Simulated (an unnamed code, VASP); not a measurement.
## Cross-check of Li2H2SO5 between VASP and the unnamed code

Wanted: the spread between two codes on one cell, functional and k mesh. The structure shown is the end of the unnamed-code relaxation below.

Program: the unnamed code. Level of theory: plane waves, with VASP 6.6.1 beside it; single point at PBE with D3(BJ). Results are calculated unless marked as measured.

### 1. Set-up

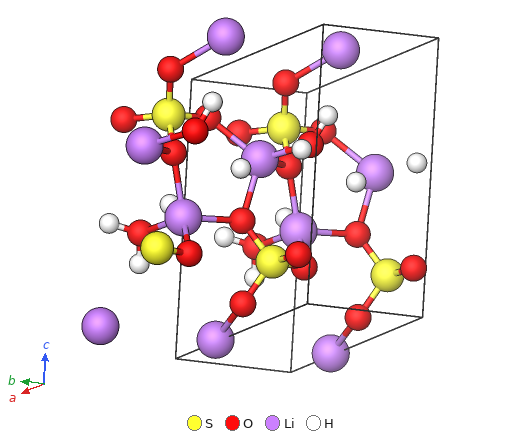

The cell as given, from a free direction (sulfur yellow, oxygen red, lithium purple, hydrogen white). 1×2×1 cells are drawn. Bonds to atoms that aren't drawn are left out. Some periodic images of atoms are drawn too.

### 2. The unnamed code: relaxation, PBE with D3(BJ)

The unnamed code runs on its default PAW (the set named soft_2) files.

This run makes the geometry at which the two programs are then compared.

input.yaml

```yaml
crystal:
  lattice:
    - [5.4537, 0.0, 0.0]
    - [0.0, 4.857, 0.0]
    - [-2.4396874813, 0.0, 7.800794354]
  atoms:
    - { symbol: S, position: [0.7076, 0.5, 0.7922] }
    - { symbol: S, position: [0.2924, 0.0, 0.2078] }
    - { symbol: O, position: [0.0873, 0.972, 0.603] }
    - { symbol: O, position: [0.9127, 0.472, 0.397] }
    - { symbol: O, position: [0.669, 0.2014, 0.7896] }
    - { symbol: O, position: [0.331, 0.7014, 0.2104] }
    - { symbol: O, position: [0.6003, 0.623, 0.9217] }
    - { symbol: O, position: [0.3997, 0.123, 0.0783] }
    - { symbol: O, position: [0.5662, 0.6139, 0.6217] }
    - { symbol: O, position: [0.4338, 0.1139, 0.3783] }
    - { symbol: O, position: [0.978, 0.571, 0.8297] }
    - { symbol: O, position: [0.022, 0.071, 0.1703] }
    - { symbol: Li, position: [0.4391, 0.9866, 0.6057] }
    - { symbol: Li, position: [0.5609, 0.4866, 0.3943] }
    - { symbol: Li, position: [0.6967, 0.9969, 0.0062] }
    - { symbol: Li, position: [0.3033, 0.4969, 0.9938] }
    - { symbol: H, position: [0.9955, 0.1296, 0.5634] }
    - { symbol: H, position: [0.0045, 0.6296, 0.4366] }
    - { symbol: H, position: [0.0327, 0.8908, 0.6918] }
    - { symbol: H, position: [0.9673, 0.3908, 0.3082] }
kpoints:
  mp_grid: { grid: [3, 3, 2] }
scf:
  occupations: { method: fermi_dirac, width: 0.05 }
hamiltonian:
  xc: pbe
  dispersion: d3bj
output:
  forces: true
  stress: true
relax:
  f_tol: 0.02
  max_steps: 150
  escape_saddle: false
  cell: { stress_tol: 0.1, fix: [] }
```

Command:

```bash
dft run input.yaml --threads 8 --pin off --max-ram 16384MiB --backend cpu --events-out ev --progress --plain --runs-dir out
```

Numbers of over 12 decimals in the logs are rounded to 6 here.

Log:

```text
Engine: dft, aarch64-unknown-linux-gnu
Pseudopotentials: kind: paw
Pseudopotential: S, paw, valence charge 6, recommended cutoff 420 eV (normal), S.paw
Pseudopotential: O, paw, valence charge 6, recommended cutoff 420 eV (normal), O.paw
Pseudopotential: Li, paw, valence charge 3, recommended cutoff 420 eV (normal), Li.paw
Pseudopotential: H, paw, valence charge 1, recommended cutoff 420 eV (normal), H.paw
Functional definition: PBE
  parameter kappa = 0.804
  parameter beta = 0.066725
  exchange = pbe_x(kappa = kappa, mu = beta*pi^2/3)
  correlation = pbe_c(beta = beta)
Crystal: 20 atoms, lattice volume = 206.632 Å³
Basis set: ecut = 420 eV, 4027 PW (Γ), exchange–correlation on 80×72×120 points (8 copies of the dense FFT grid, shifted against one another)
Bands: 64, of which v1, the nominal top of the filled ones, is band 44 counted from 1 (43 counted from 0)
Symmetry: 2 space group operations
Space group: P21 (ITA 4), of the structure as read, at distance tolerance 5.9e-5 Å
k-points: 8 of 18 (time reversal used)
Non-local potential: S, projectors of the file, l = 0: 2, l = 1: 2, l = 2: 2
Non-local potential: O, projectors of the file, l = 0: 2, l = 1: 2, l = 2: 1
Non-local potential: Li, projectors of the file, l = 0: 3, l = 1: 2, l = 2: 1
Non-local potential: H, projectors of the file, l = 0: 2, l = 1: 1
PAW form: soft (Blöchl's): semilocal exchange-correlation on the pseudo side does not see the compensation charge
PAW one-centre angular grid: S, 110 points (default); XC on 64 Gauss nodes
PAW one-centre angular grid: O, 110 points (default); XC on 64 Gauss nodes
PAW one-centre angular grid: Li, 110 points (default); XC on 64 Gauss nodes
PAW one-centre angular grid: H, 110 points (default); XC on 64 Gauss nodes
Initial density: superposition of atomic densities (neutral atoms: chi_scale 0, normalization atom), corrected by the library's trained network
Initial wavefunctions: pseudopotential atomic-orbital guess
Functional: x = pbe(κ = 0.804, μ = 0.219515), c = pbe(β = 0.066725)
SCF iter   1: F=—  HF=-8370.600255 eV  |F-HF|=—  |Δ(HF+E_count)|=         —  Δρ=2.10e-3  dr2=9.44e-3  ethr=1.77e-3  ⟨swp⟩=6.0  Hψ=2464  notcnv=0  defer=23
preconditioner: auto → Resta (q_TF=auto, 2.366 Å⁻¹)  ε∞=2.7  [insulator: Δε(μ)=5.806 eV  Ē_g=17.708 eV  σ=0.050 eV  W_gap=1.00  n_scr=44 (ndim 8)  ℏωp=23.1 eV  f_vac=0.134  D(μ)=0.00/eV (n_scr^D=0)  ε∞_Penn≈2.7]
SCF iter   2: F=—  HF=-8370.584887 eV  |F-HF|=—  |Δ(HF+E_count)|=   1.54e-2  Δρ=1.02e-3  dr2=2.08e-3  ethr=1.07e-5  ⟨swp⟩=2.0  Hψ=832  notcnv=0  defer=85
SCF iter   3: F=—  HF=-8370.591461 eV  |F-HF|=—  |Δ(HF+E_count)|=   6.57e-3  Δρ=3.89e-4  dr2=4.58e-4  ethr=2.36e-6  ⟨swp⟩=2.0  Hψ=650  notcnv=0  defer=85
SCF iter   4: F=—  HF=-8370.591455 eV  |F-HF|=—  |Δ(HF+E_count)|=   5.64e-6  Δρ=1.65e-4  dr2=5.74e-5  ethr=5.21e-7  ⟨swp⟩=2.2  Hψ=691  notcnv=0  defer=85
SCF iter   5: F=—  HF=-8370.591618 eV  |F-HF|=—  |Δ(HF+E_count)|=   1.62e-4  Δρ=6.81e-5  dr2=9.38e-6  ethr=6.52e-8  ⟨swp⟩=2.5  Hψ=769  notcnv=0  defer=85
SCF iter   6: F=—  HF=-8370.591620 eV  |F-HF|=—  |Δ(HF+E_count)|=   2.09e-6  Δρ=2.64e-5  dr2=1.03e-6  ethr=1.07e-8  ⟨swp⟩=2.0  Hψ=720  notcnv=0  defer=91
SCF iter   7: F=-8370.591620 eV  HF=-8370.591620 eV  |F-HF|=7.27e-8  |Δ(HF+E_count)|=   7.37e-8  Δρ=7.26e-6  dr2=8.69e-8  ethr=1.14e-10  ⟨swp⟩=3.8  Hψ=1941  notcnv=0
SCF 1 converged in 7 iterations: F = -8370.591620 eV  dr2 = 8.69e-8
  greatest PAW one-centre occupation: 1.000 electrons in one spin orbital (limit 2), on the Li atom at site 13 (counted from 0), in its partial waves of l = 0
relax step   1: F+E_penalty+E_count = -8370.59161987 eV  Δ(F+E_penalty+E_count) = +0.000e0 eV  max|allowed force component| = 2.652e0 eV/Å  Δτ_max = 0.0000 Å  P = +5.538 GPa  Ω = 206.632 Å³  (7 SCF iters, dr2 threshold 1.00e-7 eV, accepted)
[...]
relax step   7: F+E_penalty+E_count = -8370.98790359 eV  Δ(F+E_penalty+E_count) = +7.792e-3 eV  max|allowed force component| = 1.741e-2 eV/Å  Δτ_max = 0.0000 Å  P = -0.069 GPa  Ω = 204.556 Å³  stress off target by 1.46e-1 GPa  SCF on the basis re-selected at this cell (its energy is not comparable with the rows above)  (5 SCF iters)
[...]
relax step   8: F+E_penalty+E_count = -8370.98967496 eV  Δ(F+E_penalty+E_count) = -1.771e-3 eV  max|allowed force component| = 1.710e-2 eV/Å  Δτ_max = 0.0107 Å  P = -0.015 GPa  Ω = 204.201 Å³  energy of the carried Pulay correction = +1.403e-3 eV  (6 SCF iters, dr2 threshold 5.34e-8 eV, accepted)
[...]
relax step   9: F+E_penalty+E_count = -8370.98837032 eV  Δ(F+E_penalty+E_count) = +1.305e-3 eV  max|allowed force component| = 1.705e-2 eV/Å  Δτ_max = 0.0000 Å  P = -0.020 GPa  Ω = 204.201 Å³  stress off target by 3.32e-2 GPa  SCF on the basis re-selected at this cell (its energy is not comparable with the rows above)  (4 SCF iters)
basis re-selected at this cell: Δ(F+E_penalty+E_count) = +1.305e-3 eV, ΔP = -0.006 GPa vs the last step (what re-selecting the basis moved, of the pressure what is left beyond the Pulay correction that the steps carried, after the strain that the cell walked since its last selection, with what the two solves' SCF thresholds leave and, on support functions, any second-order correction that the steps lacked; it is no m [...]
SCF converged after 4 iterations
Free energy (F): -8370.988370 eV
Harris-Foulkes:  -8370.988370 eV  (|F-HF|=1.88e-9)
Internal energy: -8370.988370 eV  (E = F + TS)
E sigma→0 (E₀):  -8370.988370 eV
Fermi energy:    4.266696 eV
--- Per-component energies (eV) ---
  E_band       = -803.285318
  E_kinetic    = 2150.541632
  E_local      = -5823.824791  (includes V_loc(G=0)·N_el)
  E_nonlocal   = 407.753355
  E_hartree    = 2058.535946
  E_xc         = -1016.298331
  E_vxc        = -1225.581531  (∫ρ·V_xc dr)
  E_paw        = -2874.507032  (= ΣΔE_a)
  E_vpaw       = -429.266008  (= ΣTr[D̂ρ^β])
  E_aug_tail   = 0.020095  (compensation charges beyond the density's cutoff)
  E_ewald      = -3270.959802
  E_disp       = -2.249442  (pairwise vdW)
  E_smearing   = -0.000000  (= −TS)
  E_closure    = 0.000000  (closes the sum)
  Σ components = -8370.988370   (vs F -8370.988370, Δ=0.00e0)
--- Forces (eV/Å), atoms counted from 1 ---
  atom   1  S      0.00569650     0.00347009    -0.01704816
  atom   2  S     -0.00569650     0.00347009     0.01704816
  atom   3  O     -0.00542360     0.00717877    -0.00152429
  atom   4  O      0.00542360     0.00717877     0.00152429
  atom   5  O     -0.00069282     0.00027747     0.00035220
  atom   6  O      0.00069282     0.00027747    -0.00035220
  atom   7  O     -0.00344358     0.00047772     0.00459078
  atom   8  O      0.00344358     0.00047772    -0.00459078
  atom   9  O     -0.00077110    -0.00303218     0.00768307
  atom  10  O      0.00077110    -0.00303218    -0.00768307
  atom  11  O     -0.00346653    -0.00426929     0.00290600
  atom  12  O      0.00346653    -0.00426929    -0.00290600
  atom  13  Li    -0.00444930     0.00007668     0.00077577
  atom  14  Li     0.00444930     0.00007668    -0.00077577
  atom  15  Li     0.00019132     0.00018457     0.00017594
  atom  16  Li    -0.00019132     0.00018457    -0.00017594
  atom  17  H      0.00902979     0.00777197    -0.00807039
  atom  18  H     -0.00902979     0.00777197     0.00807039
  atom  19  H      0.00139993    -0.01214608     0.01340184
  atom  20  H     -0.00139993    -0.01214608    -0.01340184
  max |Σ_I F_I| component: 2.06e-5 eV/Å
--- Stress (GPa, compression-positive) ---
       -0.023806       0.000000      -0.000945
        0.000000      -0.033210      -0.000000
       -0.000960      -0.000000      -0.004055
  P = ⅓ Tr σ = -0.0204 GPa (-0.204 kbar)
--- Relaxed structure (7 steps of the walk, 7 accepted, 2 SCFs on fresh bases) ---
  F+E_penalty+E_count = -8370.98837032 eV   max|allowed force component| = 1.705e-2 eV/Å   (the final SCF, on the basis selected at the relaxed cell)
  cell:  # Å, volume = 204.2013 Å³
    - [5.453298, 3.607812360290377e-18, 0.016248]
    - [3.213074542774697e-18, 4.812555, -2.756314357085669e-18]
    - [-2.416267, -6.040835744923647e-18, 7.773589]
  atoms:
    - { symbol: S, position: [0.710453, 0.502145, 0.792378] }
    - { symbol: S, position: [0.289547, 0.00214466, 0.207622] }
    - { symbol: O, position: [0.084987, 0.958938, 0.588770] }
    - { symbol: O, position: [0.915013, 0.458938, 0.411230] }
    - { symbol: O, position: [0.682425, 0.192781, 0.791313] }
    - { symbol: O, position: [0.317575, 0.692781, 0.208687] }
    - { symbol: O, position: [0.607947, 0.621265, 0.928820] }
    - { symbol: O, position: [0.392053, 0.121265, 0.071180] }
    - { symbol: O, position: [0.556950, 0.612190, 0.621088] }
    - { symbol: O, position: [0.443050, 0.112190, 0.378912] }
    - { symbol: O, position: [0.983205, 0.583102, 0.824698] }
    - { symbol: O, position: [0.016795, 0.083102, 0.175302] }
    - { symbol: Li, position: [0.440910, 0.992462, 0.604709] }
    - { symbol: Li, position: [0.559090, 0.492462, 0.395291] }
    - { symbol: Li, position: [0.697343, 1.000322, 0.00860487] }
    - { symbol: Li, position: [0.302657, 0.500322, 0.991395] }
    - { symbol: H, position: [0.993259, 0.132708, 0.544988] }
    - { symbol: H, position: [0.00674089, 0.632708, 0.455012] }
    - { symbol: H, position: [0.026244, 0.889288, 0.684137] }
    - { symbol: H, position: [0.973756, 0.389288, 0.315863] }
```

The job ended after 36 s (8 threads of Arm Neoverse N1, shared host; peak memory 0.74 GiB).

The column dr2 measures how far the density is from self-consistency, as an energy; F and HF (Harris–Foulkes) agree once it is small.

(Continued in part 2 of 2.)

[Lines on the potential files, build, host, timing and source positions are cut from VASP's logs without a mark.]

[Logs are printed without paths, hosts, clocks, repeated set-up lines and the standing remarks that a program may print on its own settings, such as how far it seeks lower states.]

[Hosts, paths, dates, database ids (printed as entryN), source tags and the programs' standing remarks are cut or masked in the printed files.]
